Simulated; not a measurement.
# Charge state 0 of V_Sr in SrO (Fm-3m), part 2 of 2

How does the lattice of SrO (Fm-3m) respond to V_Sr at charge 0, and which states lie at the filling edge? The model is a cell of 64 host atoms with 1 Sr taken out.

Plane-wave PAW DFT, r2SCAN; relaxation and single points of a defect supercell.

So far: The structure; Geometry, r2SCAN.

## (2) Geometry, r2SCAN (continued)

Level of this step: plane-wave PAW DFT, r2SCAN; relaxation of all atoms of a defect supercell; PAW set soft_1.

Step by step:

```
step  energy less that of the first step (eV)  largest force component (eV/Å)
   1                                   0.0000                          1.4257
   2                                  -1.2044                          0.3971
   3                                  -1.4594                          0.0981
   4                                  -1.4642                          0.0204
   5                                  -1.4646                          0.0265
   6                                  -1.4646                          0.0292
   7                                  -1.4649                          0.0020
   8                                  -1.4649                          0.0020
```

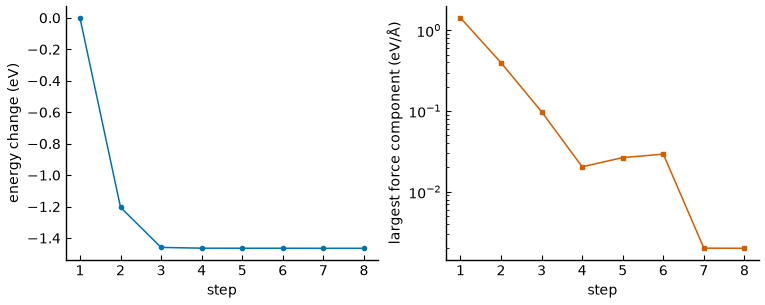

Energy and largest force along the relaxation.

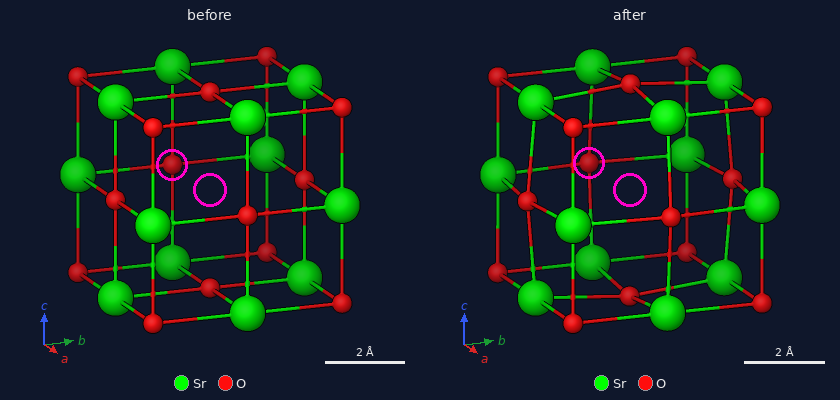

Before and after: the atoms that start within 5 Å of the centre. O28, which moves most, is ringed if it is among them. A ring with no atom in it marks the empty centre.

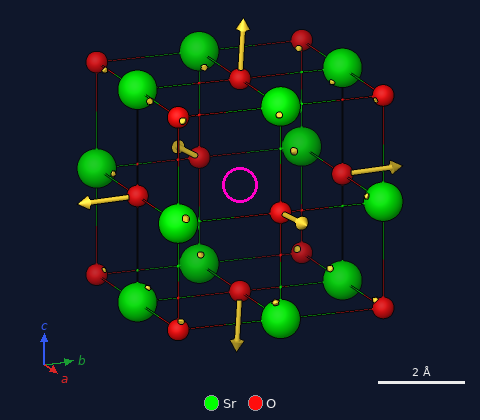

Displacements in the relaxation from the typed sites near the centre, exaggerated, the mean shift taken out; the longest in the cell stands for 0.20 Å. A ring marks the centre wherever it is empty.

The atoms that moved most (Å, from the sites as typed, ahead of the random displacement, the mean shift of all atoms taken out):

| atom | dx | dy | dz | length |
| --- | --- | --- | --- | --- |
| O28 | -0.203 | -0.009 | -0.009 | 0.204 |
| O30 | 0.009 | 0.009 | 0.203 | 0.204 |
| O23 | -0.009 | -0.009 | -0.203 | 0.204 |
| O31 | 0.008 | 0.203 | 0.009 | 0.203 |
| O16 | -0.009 | -0.203 | -0.009 | 0.203 |
| O60 | 0.203 | 0.009 | 0.009 | 0.203 |
| Sr48 | -0.019 | 0.000 | 0.019 | 0.027 |
| Sr41 | -0.019 | 0.019 | 0.000 | 0.027 |

The largest force component ends at 0.0020 eV/Å, within the tolerance of 0.02 eV/Å. The energy fell by 1.46 eV, counted from the randomly displaced start.

Neighbours of the ideal centre at the end:

```
atom  distance (Å)
 O28         2.780
 O31         2.781
 O30         2.782
 O23         2.785
 O16         2.785
 O60         2.786
Sr26         3.618
Sr25         3.618
Sr20         3.621
Sr12         3.622
Sr48         3.625
Sr41         3.625
Sr27         3.627
Sr17         3.628
Sr10         3.628
Sr57         3.630
```

## (3) Levels and charges at this geometry

Defect states can disperse in a cell of this size, so the energy is taken again at a 2×2×2 shifted mesh, on the relaxed structure. This run also reports how far each state near the gap is spread, and the spin density at the nuclei.

The sampling is now a 2×2×2 shifted mesh.

Contents of q0_M2.point/input.yaml:

```yaml
crystal:
  checkpoint: "../q0_M2.relax.run"
  host: checkpoint
basis:
  ecutwfc: 500
  xc_grid: 2
hamiltonian:
  xc: r2scan
  pseudopotentials: { kind: paw, paw: { folder: soft_1 } }
kpoints:
  mp_grid: { grid: [2, 2, 2], shift: [0.5, 0.5, 0.5] }
magnetization:
  spin_polarized: true
  initial_magnetization: 2
  spin_locking: { lock_magnetization: hard }
scf:
  occupations: { method: fermi_dirac, width: 0.01 }
  max_iter: 100
output:
  forces: true
  eigenvalues: true
  charged_corrections:
    epsilon: 3.86
    static_epsilon: 21.43
    defect_position: [0.25, 0.5, 0.5]
  eigenstates: { localisation: true }
  populations: true
  efg: {}
  band_densities: [{ bands: [v1, v1] }, { bands: [c1, c1] }]
  write_density: true
  write_potential: true
  volumetric_format: npy
checkpoint:
  read: "../q0_M2.relax.run"
  write: "../q0_M2.point.run"
  compress: false
  write_wavefunctions: false
  write_every: 100000
```

The run is started by

```console
dft run input.yaml --threads 4 --pin off --max-ram 15073MiB --backend cpu --events-out ev --progress --plain --runs-dir out
```

Numbers of over 12 decimals in the logs are rounded to 6 here.

The program printed:

```text
[...]
Warning: at least one further symmetry operation maps every atom of the structure, as the run holds it, onto an atom to within 3.03e-5 (fractional), and is not used: no operation is sought that the atoms, as the run holds them, miss by more than 2.00e-5, [...]
[...]
crystal.checkpoint: the structure is that of <dir>, a `relax` run, at its step 8: its result, under r2scan at a charge of 0 e; 63 atoms read, 0 with a starting moment; crystal.structure_sha256 for this input is
Sr: output.efg is read without spin–orbit coupling, which moves field gradients at and beside such atoms by some per cent and up to a factor of two; PAW files take it under magnetization.noncollinear and magnetization.spin_orbit
[...]
Crystal: 63 atoms, lattice volume = 1099.279 Å³
Basis set: ecut = 500 eV, 28017 PW (Γ), exchange–correlation on 160×160×160 points (8 copies of the dense FFT grid, shifted against one another)
Bands: 315, of which v1, the nominal top of the filled ones, is band 251 counted from 1 (250 counted from 0)
Symmetry: 1 space group operations
[...]
k-points: 4 of 8 (time reversal used)
[...]
Stability of the state it starts from, as read at its close in the collinear treatment: not read, because the mixer in use, unlike msr1, does not test its closes by its own steps (another_mixer); its run was given moments
Starting moments: Σ|m| = 2 μB on 63 of 63 sites; this step starts from the density that it was given
[...]
SCF iter   9: F=-128503.034353 eV  HF=-128503.034353 eV  |F-HF|=4.23e-9  |Δ(HF+E_count)|=   7.92e-9  Δρ=1.27e-6 (↑8.06e-7 ↓1.27e-6)  dr2=3.61e-8  dr2_τ=5.37e-10  dr2_m=2.02e-9  M=2.000 μB ∫|m|=2.382 μB  ethr=9.07e-12  ⟨swp⟩=8.0  Hψ=14411  notcnv=0
SCF 1 converged in 9 iterations: F = -128503.034353 eV  dr2 = 3.61e-8
[...]
this state was not tested for a lower state beside it, because the mixer in use, unlike msr1, does not test its closes by its own steps (another_mixer; see scf.mixing.algorithm and scf.lower_state_search)
SCF converged after 9 iterations
Magnetization: 2.0000 μB (252.0000 up, 250.0000 down)
Absolute magnetization: 2.3767 μB (∫|ρ↑−ρ↓|, with the PAW one-centre terms)
[...]
Per-site moments (μB) at R_I (Å): [(-0.000112043, 1.062761), (-0.000112015, 1.062747), (-0.000218957, 1.059968), [... 60 left out ...]
Free energy (F): -128503.034353 eV
[...]
Internal energy: -128503.034353 eV  (E = F + TS)
E sigma→0 (E₀):  -128503.034353 eV
Entropy (-TS):   -0.000000 eV (-0.000 meV/atom)
Fermi energy:    7.168634 (↑ 9.290158, ↓ 7.166659) eV
[...]
--- Forces (eV/Å), atoms counted from 1 ---
  atom   1  Sr     0.00075348    -0.00169314    -0.00073790
  atom   2  Sr     0.00043287    -0.00087768    -0.00185175
  [... 9 atoms left out ...]
  atom  12  Sr     0.00063208     0.00146576    -0.00194216
  [... 3 atoms left out ...]
  atom  16  O      0.03095952    -0.00204427     0.02974525
  [... 3 atoms left out ...]
  atom  20  Sr     0.00148451    -0.00260841     0.00135298
  [... 2 atoms left out ...]
  atom  23  O      0.03070718     0.02953193    -0.00088336
  [... 1 atom left out ...]
  atom  25  Sr     0.00292148    -0.00141158    -0.00239439
  atom  26  Sr     0.00295846    -0.00222594    -0.00040017
  [... 1 atom left out ...]
  atom  28  O     -0.00053631     0.03034884     0.02964308
  [... 1 atom left out ...]
  atom  30  O     -0.02936773    -0.03042825     0.00047575
  atom  31  O     -0.02935918     0.00144409    -0.03040961
  [... 28 atoms left out ...]
  atom  60  O      0.00188700    -0.03082795    -0.03022430
  [... 3 atoms left out ...]
  max |Σ_I F_I| component: 4.74e-2 eV/Å
--- PAW observables at the nuclei: V_zz in 10²¹ V/m², potentials from the cell's mean, atoms counted from 1 ---
  [... 22 lines on atoms farther from the defect left out ...]
  atom  12  Sr V_zz =    +2.041950   η = 0.1016   by run symmetry: allowed
            electrostatic potential = -5510.751937 V   contact ρ = 414135.523427 e/Å³   contact ρ_s (e/Å³): all electrons -0.139324, valence -0.131994
  [... 6 lines on atoms farther from the defect left out ...]
  atom  16  O  V_zz =    +8.228209   η = 0.0015   by run symmetry: allowed
[...]
atom  20  Sr V_zz =    +2.040515   η = 0.0998   by run symmetry: allowed
[...]
atom  23  O  V_zz =    +8.233584   η = 0.0015   by run symmetry: allowed
[...]
atom  25  Sr V_zz =    +2.043349   η = 0.1003   by run symmetry: allowed
[...]
atom  26  Sr V_zz =    +2.041705   η = 0.0995   by run symmetry: allowed
[...]
atom  28  O  V_zz =    +8.233695   η = 0.0015   by run symmetry: allowed
[...]
atom  30  O  V_zz =    +8.239486   η = 0.0014   by run symmetry: allowed
[...]
atom  31  O  V_zz =    +8.231950   η = 0.0014   by run symmetry: allowed
[...]
atom  60  O  V_zz =    +8.232916   η = 0.0014   by run symmetry: allowed
[...]
--- Band table (eV; the first three rows and the last of 8) ---
[...]
[... further k-points left out ...]
--- Löwdin populations: 63 sites ---
  site symbol       q [e]    m [muB]
     0     Sr      8.3329    -0.0002
     1     Sr      8.3329    -0.0002
  [... 9 atoms left out ...]
    11     Sr      8.3209    -0.0038
  [... 3 atoms left out ...]
    15      O      7.2049     0.3387
  [... 3 atoms left out ...]
    19     Sr      8.3209    -0.0038
  [... 2 atoms left out ...]
    22      O      7.2048     0.3390
  [... 1 atom left out ...]
    24     Sr      8.3209    -0.0038
    25     Sr      8.3209    -0.0038
  [... 1 atom left out ...]
    27      O      7.2048     0.3390
  [... 1 atom left out ...]
    29      O      7.2046     0.3392
    30      O      7.2048     0.3389
  [... 28 atoms left out ...]
    59      O      7.2048     0.3389
  [... 3 atoms left out ...]
  spilling = 0.017777 (of n_electrons = 502.000000)
--- Band densities, each state counted as filled ---
  window                                       electrons  max residual (eV)  cut levels
  bands: [v1, v1]                    1.000000 + 1.000000             2.6e-4           2
  bands: [c1, c1]                    1.000000 + 1.000000             2.1e-4           2
```

Run time: 6.9 min. Hardware: 4 threads of Arm Neoverse V2, shared host; peak memory 8.4 GiB; 27 min of CPU time.

Reading the cycles: dr2 is the Hartree energy of the density residual (eV), the measure of convergence; HF is the Harris–Foulkes estimate of the energy, which meets the free energy F at convergence.

Under r2SCAN at a 2×2×2 shifted mesh the largest force component on this structure is 0.03 eV/Å.

States next to the filling edge at the first k-point, on the run's own zero (eigenstates.tsv). The participation number counts the atoms that a state is spread over, of 63; bands count from 0.

```
spin  band  energy (eV)  occupation  participation  largest share on  share
down   244        6.928        1.00           25.6               O61   0.06
down   245        6.928        1.00           25.6                O6   0.06
down   246        6.963        1.00           21.2               O36   0.05
down   247        6.984        1.00           11.2               O16   0.12
down   248        7.004        1.00           17.8               O38   0.11
down   249        7.004        1.00           17.7               O39   0.10
down   250        7.330        0.00            5.3               O16   0.27
down   251        7.330        0.00            5.3               O23   0.27
down   252       11.584        0.00           56.6              Sr34   0.03
down   253       11.593        0.00           56.0              Sr34   0.03
down   254       11.593        0.00           56.0              Sr34   0.03
  up   246        6.876        1.00           27.3                O8   0.05
  up   247        6.921        1.00           24.5               O61   0.07
  up   248        6.921        1.00           24.6                O6   0.07
  up   249        6.955        1.00           21.1               O36   0.06
  up   250        6.998        1.00           16.3               O38   0.12
  up   251        6.998        1.00           16.3               O39   0.11
  up   252       11.579        0.00           56.7              Sr34   0.03
  up   253       11.591        0.00           56.0              Sr34   0.03
  up   254       11.591        0.00           56.0              Sr34   0.03
  up   255       12.130        0.00           56.1               Sr1   0.02
  up   256       12.148        0.00           54.9              Sr25   0.03
```

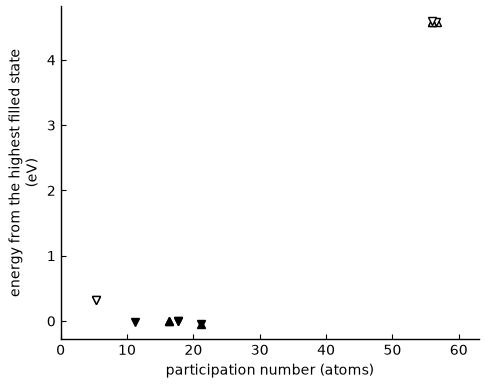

States next to the filling edge at the first k-point: energy against spread. Filled marks are occupied, open marks empty; triangles up and down are the spins.

Under r2SCAN at the first k-point of a 2×2×2 shifted mesh, the highest filled state is spin down, spread over 18 of 63 atoms, and the lowest empty one, 0.33 eV above it, is spin down, spread over 5 of 63 atoms.

Löwdin populations of the atoms near the centre, and their excess over far atoms of the same element, which can also hold differences between inequivalent host sites (the log counts sites from 0):

```csv
atom,distance from the centre (Å),electrons,excess
O28,2.78,7.205,-0.168
O31,2.78,7.205,-0.168
O30,2.78,7.205,-0.168
O23,2.78,7.205,-0.168
O16,2.78,7.205,-0.168
O60,2.79,7.205,-0.168
Sr26,3.62,8.321,-0.012
Sr25,3.62,8.321,-0.012
```

The largest moments in the atoms' spheres: O30 0.31, O23 0.31, O28 0.31, O60 0.31, O31 0.31, O16 0.31 μB.

Contact couplings A = (2/3) μ0 ge μB gN μN ρs / (2S h), for each element's most abundant magnetic isotope:

```csv
atom,isotope,distance from the centre (Å),contact spin density (e/Å³),A (MHz)
O30,17O,2.78,0.296,-13.3
O60,17O,2.79,0.296,-13.3
O23,17O,2.78,0.296,-13.3
O31,17O,2.78,0.296,-13.3
O28,17O,2.78,0.296,-13.3
O16,17O,2.78,0.296,-13.3
Sr19,87Sr,5.16,-0.194,2.8
Sr58,87Sr,5.16,-0.194,2.8
Sr11,87Sr,5.16,-0.194,2.8
Sr56,87Sr,3.63,-0.141,2.0
```

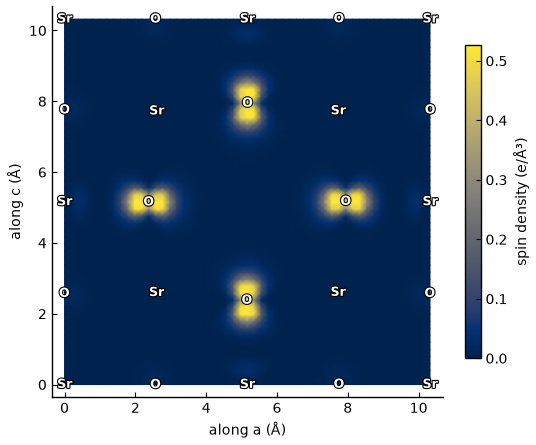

Spin density in the ac plane at fractional y = 0.500, through the centre, with atoms of Sr and O within 0.45 Å of it.

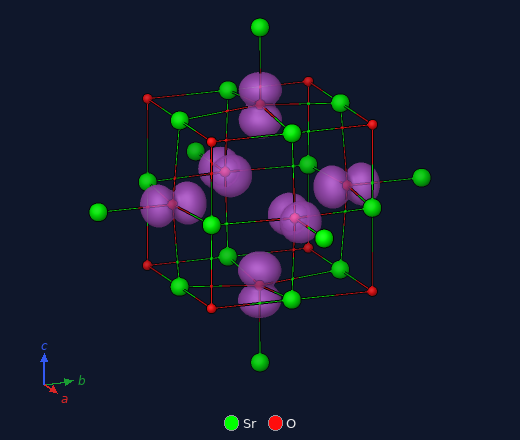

Surface of spin density = 0.037 e/Å³, which holds about 70 % of the integral of its size. Atoms within 5.5 Å of the centre are drawn.

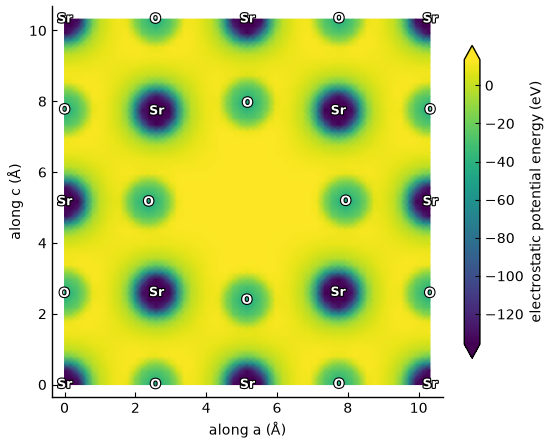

Electrostatic potential energy in the ac plane at fractional y = 0.500, through the centre, with atoms of Sr and O within 0.45 Å of it. With pseudopotentials it is smooth inside the atoms' cores, unlike the true potential.

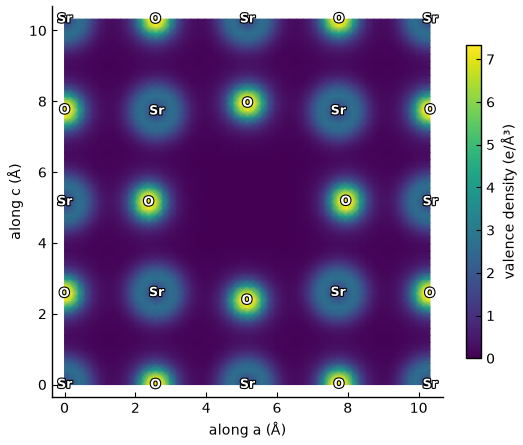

Valence density in the ac plane at fractional y = 0.500, through the centre, with atoms of Sr and O within 0.45 Å of it. It is the smooth field of the valence electrons, not physical close to the nuclei.

From the caveats of place-levels on the r2SCAN run of this state at a 2×2×2 shifted mesh, each cut to its opening words:

- charge 0 (2 μB): flagged: stability check not made

## (4) Outcome

| Property | Result |
| --- | --- |
| charge | 0 |
| total moment | 2.00 μB, locked in the input |
| energy gained in the first finished relaxation of this state as set up | 1.46 eV, from the randomly displaced start |
| largest displacement from the ideal sites | 0.20 Å |
| atoms nearest to the centre | O 2.78, O 2.78, O 2.78, O 2.78, O 2.78, O 2.79 Å |
| highest filled state at the first k-point | spin down, spread over 18 of 63 atoms |
| lowest empty state at the first k-point | 0.33 eV above it, spin down, spread over 5 of 63 atoms |
| largest moment in an atom's sphere | 0.31 μB on O30; 5 others come within a tenth of that |
| largest contact hyperfine coupling | -13.3 MHz (17O, O30) |

What this shows: At charge 0 the cell relaxes by 1.46 eV from its start (a figure that depends in part on that start) in its first finished relaxation; after the last one (r2SCAN) atoms stand up to 0.20 Å from the ideal sites; at the first k-point the highest filled state is spread over 18 of 63 atoms and the lowest empty one lies 0.33 eV above it. place-levels (r2SCAN) holds charge 0 at 2 μB (lowest) and 0 μB (0.42 eV over the lowest), and puts (+1/0) at 0.00 eV (with band filling) and (0/−1) at 0.23 eV above the valence top, with a gap of 3.80 eV. The energy fell by 1.465 eV from the randomly displaced start; against the sites as typed, O28 ends farthest off, by 0.20 Å, once the mean shift is taken out. Limits: r2SCAN makes the gap too small and tends to spread out bound carriers.

[Logs are printed without paths, hosts, clocks, repeated set-up lines and the standing remarks that a program may print on its own settings, such as how far it seeks lower states.]

[Hosts, paths, dates, database ids (printed as entryN), source tags and the programs' standing remarks are cut or masked in the printed files.]

[A defect's name tells the site on which it was built; relaxed atoms can leave that site.]

[For some hosts the program warned that the k-mesh of the response run may be too coarse for force constants and the static dielectric constant; such warnings are not shown here.]
